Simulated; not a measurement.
# Charge state −1 of Si_Ga in GaN (P6_3mc), part 2 of 2

Aim: the structure, spin and electronic states of Si_Ga in GaN (P6_3mc) with charge −1. The model is a cell of 72 host atoms with 1 Ga taken out and 1 Si put in.

Plane-wave PAW DFT, r2SCAN; relaxation and single points of a defect supercell at fixed charge in a uniform background.

So far: Starting point; Relaxation, r2SCAN.

## Step 2: Relaxation, r2SCAN (continued)

Level of this step: plane-wave PAW DFT, r2SCAN; relaxation of all atoms of a defect supercell at fixed charge in a uniform background; PAW set soft_1.

The steps of the relaxation:

| step | energy less that of the first step (eV) | largest force component (eV/Å) |
| --- | --- | --- |
| 1 | 0.0000 | 2.8722 |
| 2 | -1.7675 | 2.0491 |
| 3 | -2.5747 | 0.5827 |
| 4 | -2.6037 | 0.3559 |
| 5 | -2.6130 | 0.0779 |
| 6 | -2.6138 | 0.0037 |

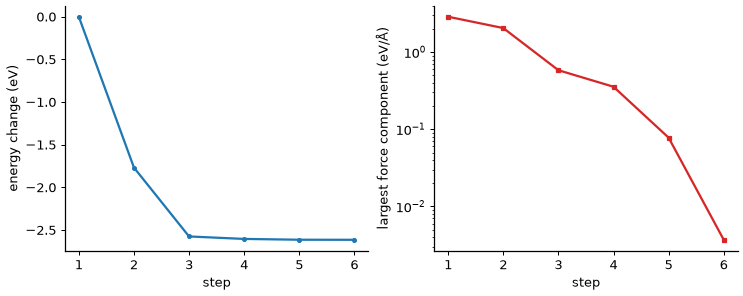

Energy and largest force along the relaxation.

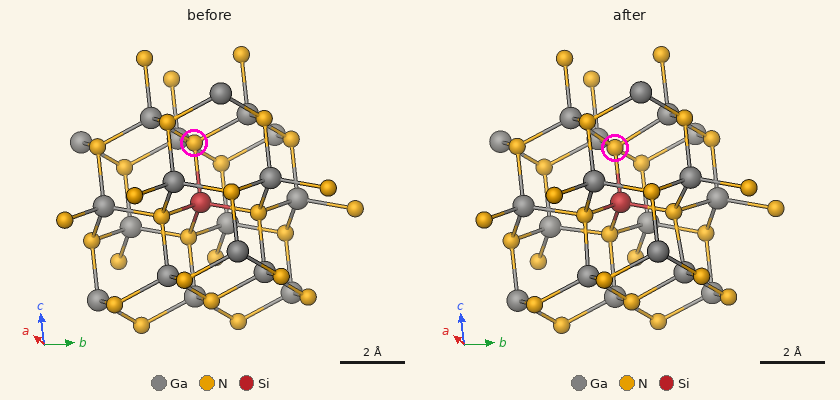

Before and after: the atoms that start within 5 Å of the centre. N40, which moves most, is ringed if it is among them.

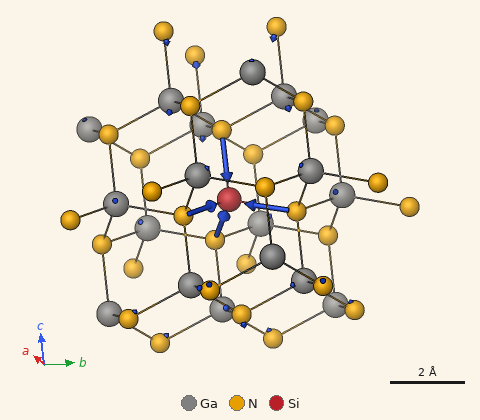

Displacements in the relaxation from the typed sites near the centre, exaggerated, the mean shift taken out; the longest in the cell stands for 0.17 Å.

The atoms that moved most (Å, from the sites as typed, ahead of the random displacement, the mean shift of all atoms taken out):

| atom | dx | dy | dz | length |
| --- | --- | --- | --- | --- |
| N40 | -0.001 | 0.001 | -0.168 | 0.168 |
| N43 | 0.000 | -0.159 | 0.051 | 0.167 |
| N11 | 0.137 | 0.079 | 0.050 | 0.166 |
| N35 | -0.129 | 0.075 | 0.052 | 0.158 |
| N15 | 0.009 | 0.003 | -0.028 | 0.030 |
| N47 | 0.002 | -0.010 | -0.027 | 0.029 |
| N39 | -0.005 | 0.003 | -0.026 | 0.026 |
| Ga13 | -0.006 | -0.004 | -0.024 | 0.025 |

The largest force component ends at 0.0037 eV/Å, within the tolerance of 0.02 eV/Å. The energy fell by 2.61 eV, counted from the randomly displaced start.

Neighbours of Si34 at the end:

| atom | distance (Å) |
| --- | --- |
| N43 | 1.780 |
| N11 | 1.780 |
| N35 | 1.785 |
| N40 | 1.786 |
| Ga45 | 3.163 |
| Ga37 | 3.163 |
| Ga13 | 3.163 |
| Ga33 | 3.167 |
| Ga9 | 3.169 |
| Ga41 | 3.170 |
| Ga26 | 3.178 |
| Ga58 | 3.179 |
| Ga66 | 3.180 |
| Ga42 | 3.181 |
| Ga2 | 3.181 |
| Ga10 | 3.182 |

## Step 3: Levels and charges at this geometry

The relaxed structure is kept and the sampling changed to a 2×2×2 shifted mesh. This run also reports how far each state near the gap is spread.

The sampling is now a 2×2×2 shifted mesh.

Input file qm1.point/input.yaml:

```yaml
crystal:
  checkpoint: "../qm1.relax.run"
  host: checkpoint
total_charge: -1
basis:
  ecutwfc: 500
  xc_grid: 2
hamiltonian:
  xc: r2scan
  pseudopotentials: { kind: paw, paw: { folder: soft_1 } }
kpoints:
  mp_grid: { grid: [2, 2, 2], shift: [0.5, 0.5, 0.5] }
scf:
  occupations: { method: fermi_dirac, width: 0.01 }
  max_iter: 80
output:
  forces: true
  eigenvalues: true
  charged_corrections:
    epsilon: [5.83, 5.83, 6.02]
    static_epsilon: [10.1, 10.1, 11.19]
    defect_position: [0.444444, 0.555556, 0.499553]
  eigenstates: { localisation: true }
  populations: true
  band_densities: [{ bands: [v1, v1] }, { bands: [c1, c1] }]
  write_density: true
  write_potential: true
  volumetric_format: npy
  elf: true
checkpoint:
  read: "../qm1.relax.run"
  write: "../qm1.point.run"
  compress: false
  write_wavefunctions: false
  write_every: 100000
```

Command:

```sh
> dft run input.yaml --threads 4 --pin off --max-ram 15073MiB --backend cpu --events-out ev --progress --plain --runs-dir out
```

Numbers of over 12 decimals in the logs are rounded to 6 here.

Log:

```text
[...]
crystal.checkpoint: the structure is that of <dir>, a `relax` run, at its step 6: its result, under r2scan at a charge of -1 e; 72 atoms read, 0 with a starting moment; crystal.structure_sha256 for this input is
[...]
Crystal: 72 atoms, lattice volume = 818.845 Å³
Basis set: ecut = 500 eV, 20899 PW (Γ), exchange–correlation on 144×144×160 points (8 copies of the dense FFT grid, shifted against one another)
Bands: 392, of which v1, the nominal top of the filled ones, is band 320 counted from 1 (319 counted from 0)
Symmetry: 1 space group operations
[...]
k-points: 4 of 8 (time reversal used)
[...]
Stability of the state it starts from, as read at its close in the unpolarized treatment: not read negative (Ritz values of 1 − χ₀K, real part plus size of imaginary part, from 1.0 to 1.3, by its mixing steps under no symmetry)
[...]
SCF iter   7: F=-147185.400059 eV  HF=-147185.400060 eV  |F-HF|=4.38e-8  |Δ(HF+E_count)|=   2.41e-8  Δρ=2.81e-6  dr2=6.33e-8  dr2_τ=9.05e-9  ethr=1.56e-11  ⟨swp⟩=7.8  Hψ=10937  notcnv=0
SCF 1 converged in 7 iterations: F = -147185.400059 eV  dr2 = 6.33e-8
[...]
SCF converged after 7 iterations
Free energy (F): -147185.400059 eV
[...]
Internal energy: -147185.400059 eV  (E = F + TS)
E sigma→0 (E₀):  -147185.400059 eV
Fermi energy:    13.544226 eV
[...]
--- Forces (eV/Å), atoms counted from 1 ---
  atom   1  Ga    -0.01534561     0.00718496     0.00685711
  atom   2  Ga     0.03791706     0.03550809     0.01395412
  [... 6 atoms left out ...]
  atom   9  Ga    -0.00765897     0.02197708     0.00800509
  [... 1 atom left out ...]
  atom  11  N     -0.00221533    -0.04410743     0.02951305
  [... 1 atom left out ...]
  atom  13  Ga    -0.02827621     0.00597657     0.00055146
  [... 19 atoms left out ...]
  atom  33  Ga    -0.01163715     0.02911616    -0.00584205
  atom  34  Si     0.00321397    -0.00779592    -0.00196965
  atom  35  N     -0.06770823     0.02262767    -0.00139870
  [... 1 atom left out ...]
  atom  37  Ga    -0.00525395     0.00399160     0.00531863
  [... 2 atoms left out ...]
  atom  40  N      0.00689858    -0.02634545    -0.05350480
  [... 2 atoms left out ...]
  atom  43  N      0.03267216     0.04245754     0.00592162
  [... 1 atom left out ...]
  atom  45  Ga    -0.01778980     0.02443011     0.01791013
  [... 27 atoms left out ...]
  max |Σ_I F_I| component: 4.64e-3 eV/Å
[...]
F Makov-Payne    = n/a  (the rows are of the electrons' constant alone; dft place-levels tells what screens the charge)
[...]
--- Band table (eV) ---
[...]
[... further k-points left out ...]
--- Löwdin populations: 72 sites ---
  site symbol       q [e]
     0     Ga     12.1753
     1     Ga     12.1820
  [... 6 atoms left out ...]
     8     Ga     12.1817
  [... 1 atom left out ...]
    10      N      5.8425
  [... 1 atom left out ...]
    12     Ga     12.1793
  [... 19 atoms left out ...]
    32     Ga     12.1820
    33     Si      2.6362
    34      N      5.8428
  [... 1 atom left out ...]
    36     Ga     12.1792
  [... 2 atoms left out ...]
    39      N      5.8468
  [... 2 atoms left out ...]
    42      N      5.8426
  [... 1 atom left out ...]
    44     Ga     12.1791
  [... 27 atoms left out ...]
  spilling = 0.001928 (of n_electrons = 640.000000)
--- Band densities, each state counted as filled ---
  window                                       electrons  max residual (eV)  cut levels
  bands: [v1, v1]                               2.000000             2.2e-9           0
  bands: [c1, c1]                               2.000000             1.5e-4           0
```

Wall time 2.6 min (4 threads of Arm Neoverse V2, shared host); peak memory 7.1 GiB.

Under r2SCAN at a 2×2×2 shifted mesh the largest force component on this structure is 0.07 eV/Å.

From eigenstates.tsv, first k-point; energies on the run's zero. The participation number counts the atoms that a state is spread over, of 72; bands count from 0.

| spin | band | energy (eV) | occupation | participation | largest share on | share |
| --- | --- | --- | --- | --- | --- | --- |
| both | 314 | 8.787 | 2.00 | 45.2 | N31 | 0.04 |
| both | 315 | 8.805 | 2.00 | 41.0 | N39 | 0.05 |
| both | 316 | 8.866 | 2.00 | 41.9 | N44 | 0.04 |
| both | 317 | 9.057 | 2.00 | 44.6 | N51 | 0.03 |
| both | 318 | 9.116 | 2.00 | 42.4 | N55 | 0.04 |
| both | 319 | 13.197 | 2.00 | 68.7 | N27 | 0.02 |
| both | 320 | 13.939 | 0.00 | 58.0 | Ga10 | 0.03 |
| both | 321 | 14.013 | 0.00 | 61.0 | N39 | 0.03 |
| both | 322 | 14.202 | 0.00 | 62.4 | Ga42 | 0.04 |
| both | 323 | 14.235 | 0.00 | 64.4 | Ga58 | 0.03 |
| both | 324 | 14.359 | 0.00 | 62.4 | N27 | 0.03 |

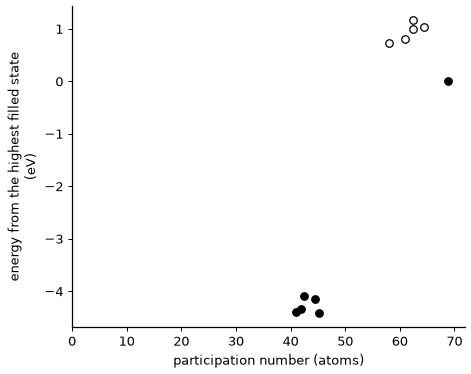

States next to the filling edge at the first k-point: energy against spread. Filled marks are occupied, open marks empty.

Under r2SCAN at the first k-point of a 2×2×2 shifted mesh, the highest filled state is spread over 69 of 72 atoms, and the lowest empty one, 0.74 eV above it, is spread over 58 of 72 atoms.

Löwdin populations of the atoms near the centre, and their excess over far atoms of the same element, which can also hold differences between inequivalent host sites (the log counts sites from 0):

| atom | distance from the centre (Å) | electrons | excess |
| --- | --- | --- | --- |
| Si34 | 0.01 | 2.636 | - |
| N35 | 1.78 | 5.843 | 0.015 |
| N11 | 1.78 | 5.842 | 0.015 |
| N43 | 1.78 | 5.843 | 0.015 |
| N40 | 1.79 | 5.847 | 0.019 |
| Ga33 | 3.16 | 12.182 | 0.005 |
| Ga37 | 3.16 | 12.179 | 0.003 |
| Ga9 | 3.17 | 12.182 | 0.005 |

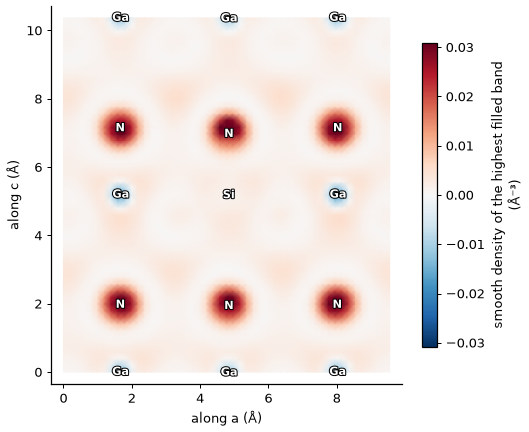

Smooth density of the highest filled band in the ac plane at fractional y = 0.556, through the centre, with atoms of Ga and N and Si within 0.45 Å of it.

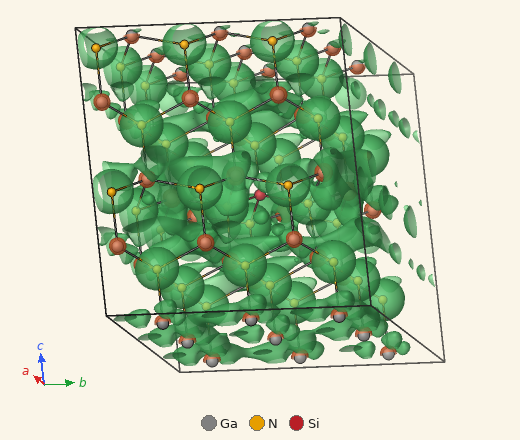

Surfaces of smooth density of the highest filled band = ±0.0032 Å⁻³, which hold about 50 % of the integral of its size. The two colours are the two signs.

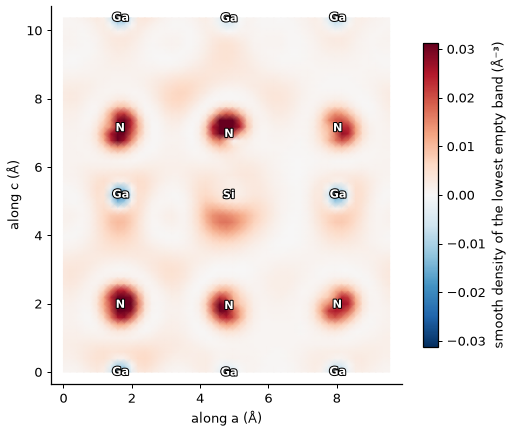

Smooth density of the lowest empty band in the ac plane at fractional y = 0.556, through the centre, with atoms of Ga and N and Si within 0.45 Å of it.

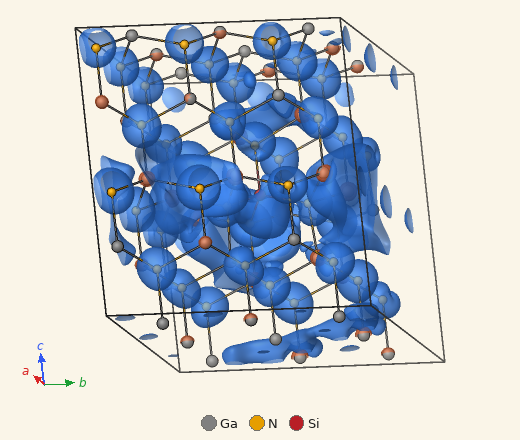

Surfaces of smooth density of the lowest empty band = ±0.0043 Å⁻³, which hold about 50 % of the integral of its size. The two colours are the two signs.

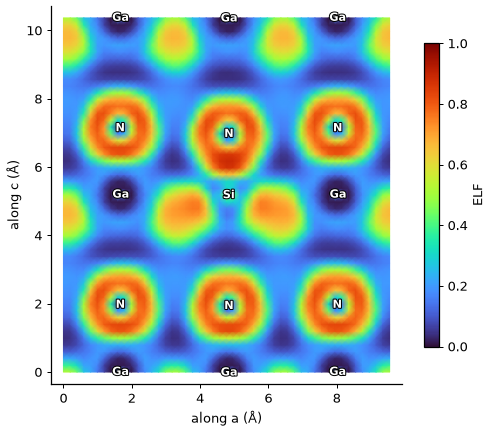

ELF in the ac plane at fractional y = 0.556, through the centre, with atoms of Ga and N and Si within 0.45 Å of it. It is the smooth field of the valence electrons, not physical close to the nuclei.

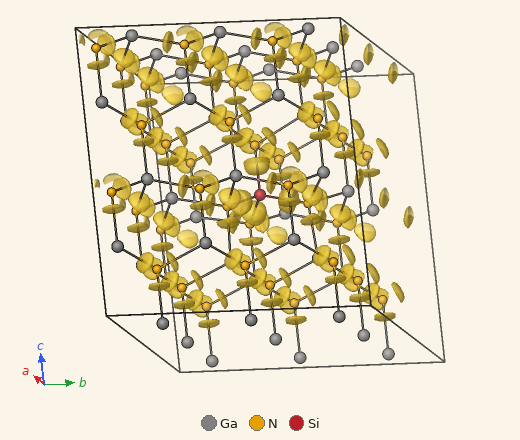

Surface of ELF = 0.82.

## Step 4: Outcome

* charge: −1
* total moment: none, the run has no spin polarisation
* energy gained in the first finished relaxation of this state as set up: 2.61 eV, from the randomly displaced start
* largest displacement from the ideal sites: 0.17 Å
* neighbours of Si34: N 1.78, N 1.78, N 1.78, N 1.79, Ga 3.16, Ga 3.16, Ga 3.16, Ga 3.17, Ga 3.17, Ga 3.17, Ga 3.18, Ga 3.18, Ga 3.18, Ga 3.18 Å
* move of Si34 off its site: 0.00 Å
* highest filled state at the first k-point: spread over 69 of 72 atoms
* lowest empty state at the first k-point: 0.74 eV above it, spread over 58 of 72 atoms

In words: At charge −1 the cell relaxes by 2.61 eV from its start (a figure that depends in part on that start) in its first finished relaxation; after the last one (r2SCAN) atoms stand up to 0.17 Å from the ideal sites; at the first k-point the highest filled state is spread over 69 of 72 atoms and the lowest empty one lies 0.74 eV above it. The energy fell by 2.614 eV from the randomly displaced start; against the sites as typed, N40 ends farthest off, by 0.17 Å, once the mean shift is taken out. What this leaves open: r2SCAN makes the gap too small and tends to spread out bound carriers.

[Logs are printed without paths, hosts, clocks, repeated set-up lines and the standing remarks that a program may print on its own settings, such as how far it seeks lower states.]

[Hosts, paths, dates, database ids (printed as entryN), source tags and the programs' standing remarks are cut or masked in the printed files.]

[A defect's name tells the site on which it was built; relaxed atoms can leave that site.]

[For some hosts the program warned that the k-mesh of the response run may be too coarse for force constants and the static dielectric constant; such warnings are not shown here.]
